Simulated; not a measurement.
# Sr: single-point calculation

The run: single-point calculation of Sr (slab, 6 atoms in the cell). Method and program: DFT PBE, scalar-relativistic, plane waves, PAW, no spin polarisation.

The structure derives from an entry of the Crystallography Open Database. It belongs to a series of runs on one base structure; here: clean surface. Figures and captions count atoms from 1; the log counts them from 0 in places.

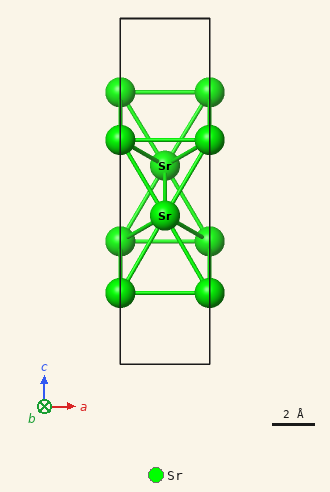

Figure 1. The input geometry (ball-and-stick view of the cell of the calculation, with the vacuum cut short, along the b axis). An atom can appear more than once, as a periodic image. Near neighbours in the periodic cell (some may lie outside the picture): Sr has 6 Sr at 4.14 to 4.31 Å; Sr has 10 Sr at 4.21 to 4.31 Å; Sr has 12 Sr at 4.14 to 4.31 Å.

### The input
```yaml
crystal:
  lattice:
    - [4.31000022, 0.0, 0.0]
    - [0.0, 7.05, 0.0]
    - [0.0, 0.0, 29.9535191415]
  atoms:
    - { symbol: Sr, position: [0.0, 0.25, 0.3338505887] }
    - { symbol: Sr, position: [0.0, 0.75, 0.4169252944] }
    - { symbol: Sr, position: [0.5, 0.25, 0.4584626472] }
    - { symbol: Sr, position: [0.5, 0.75, 0.5389269549] }
    - { symbol: Sr, position: [0.0, 0.25, 0.580295583] }
    - { symbol: Sr, position: [0.0, 0.75, 0.6571227052] }
basis:
  ecutwfc: 420.0
  fft_grid_basis: typed
kpoints:
  mp_grid: { grid: [17, 10, 1] }
hamiltonian:
  xc: pbe
  pseudopotentials: { kind: paw }
scf:
  occupations: { method: gaussian, width: 0.1 }
output:
  forces: true
  eigenvalues: true
  band_densities:
    - { e_range: [-2.0, -1.0] }
    - { e_range: [-1.0, -0.5] }
    - { e_range: [-0.5, -0.25] }
    - { e_range: [-0.25, 0.0] }
    - { e_range: [0.0, 0.25] }
    - { e_range: [0.25, 0.5] }
    - { e_range: [0.5, 1.0] }
  band_residual_tolerance: 1.0e-05
  write_potential: true
  elf: true
  write_density: true
  volumetric_format: npy
efield:
  axis: 3
  dipole_correction: true
  ramp_width: 0.04
checkpoint:
  read: start.run
  write: ck
  compress: false
  write_wavefunctions: false
  write_every: 100000
```

Run as:
```bash
dft run input.yaml --threads 1 --pin off --max-ram 2211MiB --backend cpu --events-out ev --progress --plain --runs-dir out
```

### Log
```
Engine: dft, aarch64-unknown-linux-gnu
Pseudopotentials: kind: paw
Pseudopotential: Sr, paw, valence charge 10, recommended cutoff 420 eV (normal), Sr.paw
Functional definition: PBE
  parameter kappa = 0.804
  parameter beta = 0.06672455060314922
  exchange = pbe_x(kappa = kappa, mu = beta*pi^2/3)
  correlation = pbe_c(beta = beta)
Crystal: 6 atoms, lattice volume = 910.153 Å³
Basis set: ecut = 420 eV, 17785 PW (Γ), exchange–correlation on 60×96×432 points (8 copies of the dense FFT grid, shifted against one another)
Bands: 36, of which v1, the nominal top of the filled ones, is band 30 counted from 1 (29 counted from 0)
Symmetry: 4 space group operations
Space group: Pmm2 (ITA 25), of the structure as read, at distance tolerance 9.7e-5 Å
k-points: 54 of 170
Non-local potential: Sr, projectors of the file, l = 0: 3, l = 1: 2, l = 2: 2
PAW form: soft (Blöchl's): semilocal exchange-correlation on the pseudo side does not see the compensation charge
PAW one-centre angular grid: Sr, 110 points (default); XC on 64 Gauss nodes
Initial density: read from a saved state, or passed on in memory by an earlier SCF of this step, an earlier step, the calling program or the single point that the run made first
Stability of the state it starts from, as read at its close in the unpolarized treatment: not read negative (Ritz values of 1 − χ₀K, real part plus size of imaginary part, from 0.95 to 1.4, by its mixing steps under the symmetry group of the SCF that read it)
Initial wavefunctions: pseudopotential atomic-orbital guess
Functional: x = pbe(κ = 0.804, μ = 0.2195149727645171), c = pbe(β = 0.06672455060314922)
iter 1 solved again at ethr=5.88e-5 eV; its pass at ethr=3.10e-3 eV (dr2=3.53e-2 eV) is discarded
SCF iter   1: F=—  HF=-21263.612455 eV  |F-HF|=—  |Δ(HF+E_count)|=         —  Δρ=3.50e-4  dr2=2.22e-2  ethr=5.88e-5  p=-0.001 e·Å  D=-1.12e-4 V/Å  ΔV_dip=0.00 eV  dr2_dipole=2.02e-6  V_vac-E_F(+/−)=2.39/2.39 eV  ⟨swp⟩=3.1  Hψ=16771  notcnv=0
efield: sawtooth ramp at fractional position 0.9800 (handed on by an earlier solve), width 0.0400; the density the first Hamiltonian is built on has a dipole p = -0.001 e·Å; the dipole correction subtracts the counter field D = -1.12e-4 V/Å, which shifts the + side's vacuum level by +0.00 eV against the − side's; the planar-averaged density in the ramp window peaks in size at 4.6e-8 e/Å³
preconditioner: auto → LDOS  [metal: Δε(μ)=0.004 eV  Ē_g=1.642 eV  σ=0.100 eV  W_gap=0.02  n_scr=76 (ndim 8)  ℏωp=4.3 eV  f_vac=0.533  D(μ)=9.52/eV (n_scr^D=30)  β→1.0]
SCF iter   2: F=—  HF=-21263.611097 eV  |F-HF|=—  |Δ(HF+E_count)|=   1.36e-3  Δρ=1.18e-4  dr2=1.70e-3  ethr=3.70e-5  p=-0.001 e·Å  D=-2.48e-4 V/Å  ΔV_dip=0.01 eV  dr2_dipole=1.18e-6  V_vac-E_F(+/−)=2.41/2.40 eV  ⟨swp⟩=1.9  Hψ=2097  notcnv=0
SCF iter   3: F=—  HF=-21263.611108 eV  |F-HF|=—  |Δ(HF+E_count)|=   1.17e-5  Δρ=3.86e-5  dr2=9.74e-5  ethr=2.84e-6  p=-0.001 e·Å  D=-2.01e-4 V/Å  ΔV_dip=0.01 eV  dr2_dipole=3.65e-7  V_vac-E_F(+/−)=2.40/2.40 eV  ⟨swp⟩=2.0  Hψ=2293  notcnv=0
SCF iter   4: F=—  HF=-21263.611293 eV  |F-HF|=—  |Δ(HF+E_count)|=   1.85e-4  Δρ=1.45e-5  dr2=4.20e-6  ethr=1.62e-7  p=-0.001 e·Å  D=-2.08e-4 V/Å  ΔV_dip=0.01 eV  dr2_dipole=1.92e-9  V_vac-E_F(+/−)=2.40/2.40 eV  ⟨swp⟩=2.7  Hψ=3179  notcnv=0
SCF iter   5: F=—  HF=-21263.611293 eV  |F-HF|=—  |Δ(HF+E_count)|=   4.54e-7  Δρ=3.97e-6  dr2=3.86e-7  ethr=7.01e-9  p=-0.001 e·Å  D=-2.03e-4 V/Å  ΔV_dip=0.01 eV  dr2_dipole=2.11e-8  V_vac-E_F(+/−)=2.40/2.40 eV  ⟨swp⟩=2.5  Hψ=3062  notcnv=0
SCF iter   6: F=-21263.611294 eV  HF=-21263.611294 eV  |F-HF|=9.66e-9  |Δ(HF+E_count)|=   1.27e-7  Δρ=1.64e-6  dr2=5.62e-8  ethr=1.67e-10  p=-0.001 e·Å  D=-2.01e-4 V/Å  ΔV_dip=0.01 eV  dr2_dipole=6.69e-13  V_vac-E_F(+/−)=2.40/2.40 eV  ⟨swp⟩=27.9  Hψ=21002  notcnv=0
SCF 1 converged in 6 iterations: F = -21263.611294 eV  dr2 = 5.62e-8
  greatest PAW one-centre occupation: 0.989 electrons in one spin orbital (limit 2), on the Sr atom at site 5 (counted from 0), in its partial waves of l = 0
NSCF: frozen V_eff on 54 k-points
efield: sawtooth ramp at fractional position 0.9800 (kept from the solve that this one continues, or follows in the run), width 0.0400; the density the first Hamiltonian is built on has a dipole p = -0.001 e·Å; the dipole correction subtracts the counter field D = -2.01e-4 V/Å, which shifts the + side's vacuum level by +0.01 eV against the − side's; the planar-averaged density in the ramp window peaks in size at 4.7e-8 e/Å³
WARN: The output density's exchange-correlation potential varies sharply where the density is thin. Do not read a vacuum level from v_tot or v_xc, or from such a field of the output density. On a cell that repeats whose density bears no net charge and no dipole along the vacuum's axis use v_es (v_loc + v_h of the components); under efield.dipole_correction with no amplitude use v_es + v_field, which holds any external_charges[].barrier, or the levels of the report's work_function block, which leave it out; under a non-zero efield.amplitude the vacuum is tilted and has no level; on a cell that repeats and bears such a dipole with no correction it is tilted too, and efield.dipole_correction with no amplitude gives each side of its ramp a level where efield: is served; in a cell that repeats whose density bears a net charge (total_charge, or a fill off its count) it is curved and has none; of a slab under crystal.periodic whose density bears no net charge use v_es, which has a level on each side, short of where the two are joined; of another it falls or rises all the way out and has none; of a slab beside external_charges read slab_vacuum_level instead, which it has where they leave it neutral. The grid or the basis barely resolves most such structure, and the values can differ between equally converged runs; as a rule a tighter scf.convergence.dr2_threshold does not remove it. Where the density itself ripples (under the LDA too) a higher basis.ecutwfc lessens it. The files hold the spikes' plane waves up to the density's cutoff. Files: v_tot_of_output_density and the like, and their columns of v_z.tsv (output.write_potential); v_xc_of_output_density and the like, and their columns of v_comp_z.tsv (output.write_potential_components). Measured: with its Gaussian average of σ = 0.25 Å subtracted twice, the exchange-correlation potential is over 0.1 eV at 8 of the grid points where the equally averaged density (valence and model cores) is under 1e-3 e/Å³, and 0.138 eV at the most among them, at an averaged density of 2.1e-9 e/Å³. The input density's (outcome.potential() and, of a run that writes arrays, v_tot and v_xc) is over 0.1 eV, so measured, at 2 points of its own thin density, 0.128 eV at the most. See output.write_potential in the manual, Limitations
SCF converged after 6 iterations
Free energy (F): -21263.611294 eV
Harris-Foulkes:  -21263.611294 eV  (|F-HF|=9.66e-9)
Internal energy: -21263.562931 eV  (E = F + TS)
E sigma→0 (E₀):  -21263.587112 eV
Entropy (-TS):   -0.048363 eV (-8.060 meV/atom)
Fermi energy:    0.403630 eV
Dipole field:    D = -0.000201 V/Å  (p = -0.001012 e·Å, saw-weighted, corrected)
Work function:   Φ+ = 2.4019 eV   Φ− = 2.3959 eV
Levels:          The Fermi level and band energies are counted from a zero that moves with the ramp; work functions are not
--- Per-component energies (eV) ---
  E_band       = -1114.343118
  E_kinetic    = 1443.124570
  E_local      = -25836.407280  (includes V_loc(G=0)·N_el)
  E_nonlocal   = 1218.237174
  E_hartree    = 11628.050247
  E_xc         = -1024.013883
  E_vxc        = -950.987737  (∫ρ·V_xc dr)
  E_paw        = -16168.395600  (= ΣΔE_a)
  E_vpaw       = -244.421195  (= ΣTr[D̂ρ^β])
  E_aug_tail   = -0.000007  (compensation charges beyond the density's cutoff)
  E_efield     = 0.000000  (sawtooth field / dipole correction)
  E_vefield    = -0.000868  (∫n·V_field dr)
  E_ewald      = 7475.841848
  E_smearing   = -0.048363  (= −TS)
  E_closure    = -0.000000  (closes the sum)
  Σ components = -21263.611294   (vs F -21263.611294, Δ=0.00e0)
--- Forces (eV/Å), atoms counted from 1 ---
  atom   1  Sr     0.00000000     0.00000000     0.16946463
  atom   2  Sr     0.00000000     0.00000000    -0.05829960
  atom   3  Sr     0.00000000     0.00000000    -0.13661381
  atom   4  Sr     0.00000000     0.00000000    -0.00869117
  atom   5  Sr     0.00000000     0.00000000     0.01092241
  atom   6  Sr     0.00000000     0.00000000     0.02321350
  max |Σ_I F_I| component: 4.04e-6 eV/Å
--- Band table (eV; the first three rows and the last of 54) ---
  k-point 0: bands = ["-37.0956", "-36.9806", "-36.4787", "-36.4360", "-36.1421", "-36.0797", "-19.0756", "-19.0697", "-18.9706", "-18.9656", "-18.9654", "-18.8560", "-18.4833", "-18.4482", "-18.4422", "-18.3984", "-18.3971", "-18.3543", "-18.1355", "-18.1328", "-18.0720", "-18.0679", "-18.0503", "-18.0084", "-2.9904", "-2.2976", "-1.3308", "-0.6642", "-0.3624", "0.2214", "0.3880", "0.5171", "0.5940", "0.7164", "0.9165", "1.0181"]
  k-point 1: bands = ["-37.0956", "-36.9806", "-36.4787", "-36.4360", "-36.1421", "-36.0797", "-19.0756", "-19.0697", "-18.9707", "-18.9656", "-18.9653", "-18.8560", "-18.4835", "-18.4484", "-18.4413", "-18.3977", "-18.3970", "-18.3542", "-18.1376", "-18.1317", "-18.0710", "-18.0679", "-18.0516", "-18.0085", "-2.9523", "-2.2652", "-1.3145", "-0.7315", "-0.4470", "0.0228", "0.4744", "0.5963", "0.6398", "0.7359", "0.9374", "1.0272"]
  k-point 2: bands = ["-37.0956", "-36.9806", "-36.4786", "-36.4360", "-36.1421", "-36.0797", "-19.0755", "-19.0699", "-18.9710", "-18.9656", "-18.9651", "-18.8560", "-18.4838", "-18.4486", "-18.4390", "-18.3968", "-18.3958", "-18.3541", "-18.1407", "-18.1312", "-18.0688", "-18.0681", "-18.0551", "-18.0088", "-2.8394", "-2.1698", "-1.2717", "-0.9877", "-0.5214", "-0.3008", "0.4887", "0.7398", "0.7525", "0.8020", "0.9858", "1.0435"]
  k-point 53: bands = ["-37.0918", "-36.9767", "-36.4747", "-36.4320", "-36.1381", "-36.0758", "-19.0671", "-19.0612", "-19.0528", "-18.9620", "-18.9561", "-18.9446", "-18.4927", "-18.4720", "-18.4505", "-18.4374", "-18.4266", "-18.3856", "-18.1520", "-18.1309", "-18.1285", "-18.0940", "-18.0592", "-18.0530", "-0.5171", "-0.5022", "-0.2926", "-0.2867", "0.0709", "0.0918", "0.3592", "0.3853", "0.7856", "0.7900", "1.1643", "1.2117"]
--- Band densities, each state counted as filled ---
  window                                       electrons  max residual (eV)  cut levels
  e_range: [-2, -1]                             3.835294             3.5e-9           0
  e_range: [-1, -0.5]                           2.976471             3.5e-9           0
  e_range: [-0.5, -0.25]                        1.294118             3.5e-9           0
  e_range: [-0.25, 0]                           1.411765             1.3e-7           0
  e_range: [0, 0.25]                            3.505882             1.9e-6           0
  e_range: [0.25, 0.5]                          3.952941             1.2e-6           0
  e_range: [0.5, 1]                             7.317647             1.5e-6           0
```

### File band_densities.tsv
```
# window	n_electrons	max_residual_ev	n_cut_levels
# fermi_ev = 0.403630
# range_zeros_ev = 0.403630
# range_zeros_ev: from where a range's energies are measured, in spin up and in spin down where the run solves two channels
e_range_-2_-1	3.835294	3.511e-9	0
e_range_-1_-0.5	2.976471	3.509e-9	0
e_range_-0.5_-0.25	1.294118	3.493e-9	0
e_range_-0.25_0	1.411765	1.309e-7	0
e_range_0_0.25	3.505882	1.890e-6	0
e_range_0.25_0.5	3.952941	1.236e-6	0
e_range_0.5_1	7.317647	1.521e-6	0
```

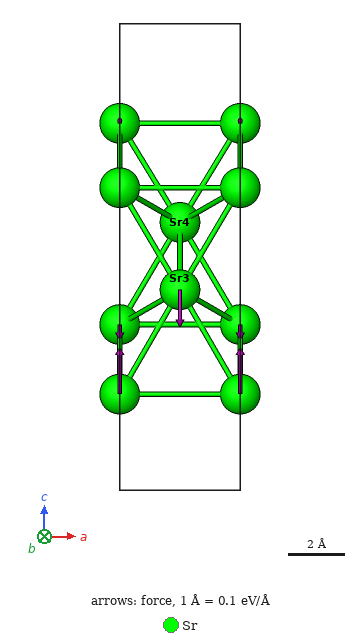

Figure 2. Forces on the atoms as pink arrows (ball-and-stick view of the cell of the calculation, with the vacuum cut short, along the b axis; atoms are numbered from 1 in the order of the input); the smallest are left out. The largest act on Sr1 (0.17 eV/Å); Sr3 (0.14 eV/Å); Sr2 (0.06 eV/Å). The geometry is not a stationary point of this energy.

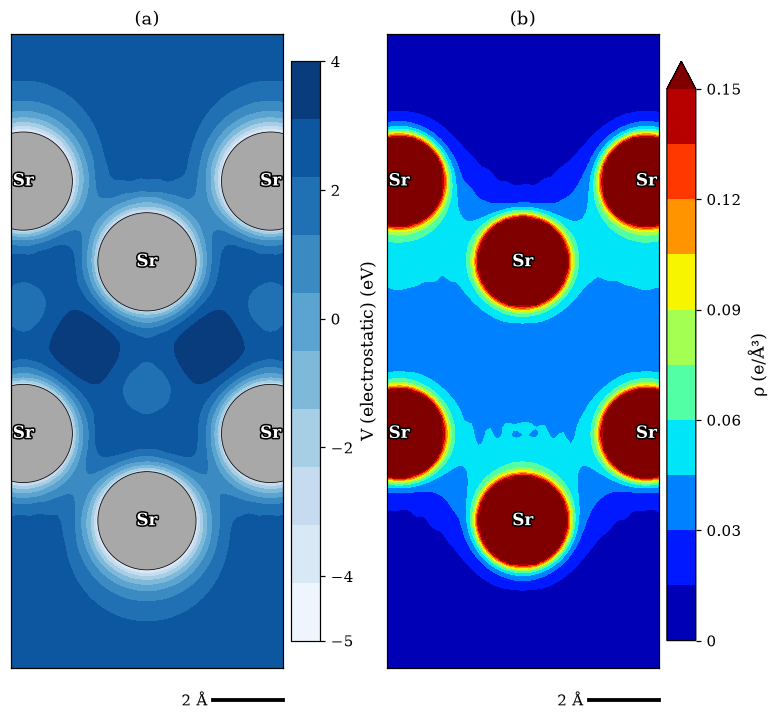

Figure 3. (a) electrostatic potential energy of an electron; (b) valence charge density (pseudo) on the (100) plane of the calculation cell, a cut from vacuum to vacuum. Grey discs, where drawn, cover atomic cores. Atoms in the plane: Sr. Sr–Sr (4.21 Å): the density is about 0.05 e/Å³ at the midpoint. Sr–Sr (4.31 Å): ρ at the midpoint is about 0.04 e/Å³. The density dies away to nearly zero in the vacuum. Core electrons are frozen (PAW), so the fields are smoothed inside the atomic spheres.

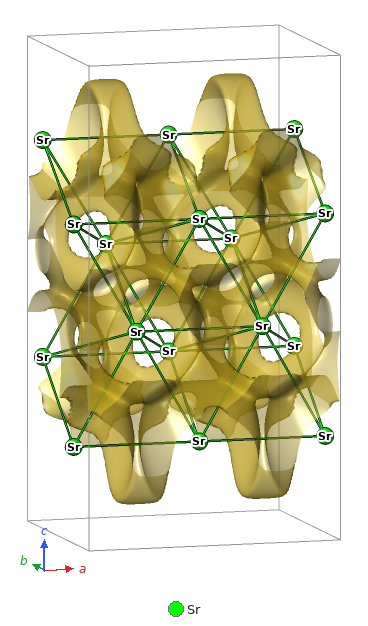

Figure 4. Isosurface of the ELF at 0.45 (yellow), seen slightly off an axis. Core shells and regions of very low density are left out. Sticks mark near contacts. Profiles from the grid: Sr–Sr (4.14 Å): the ELF is about 0.30 at the midpoint (no localised pair between them).

### Summary

| quantity | value |
| --- | --- |
| outcome | converged |
| electrons treated | 60 |
| free energy | −21263.6113 eV |
| work function, top face | 2.40 eV |
| work function, bottom face | 2.40 eV |
| Fermi energy | 0.404 eV |
| gap on the k-point mesh | none (metallic) |
| work function (upper face) | 2.40 eV |
| largest force (length of the vector) | 0.169 eV/Å |
| hardware | 1 thread of Arm Neoverse V2, 112 GiB of memory available, shared host |
| wall time | 9.3 min |
| peak memory | 1.5 GiB |

### Notes

The program warns: the exchange-correlation potential is rough where the density is thin.
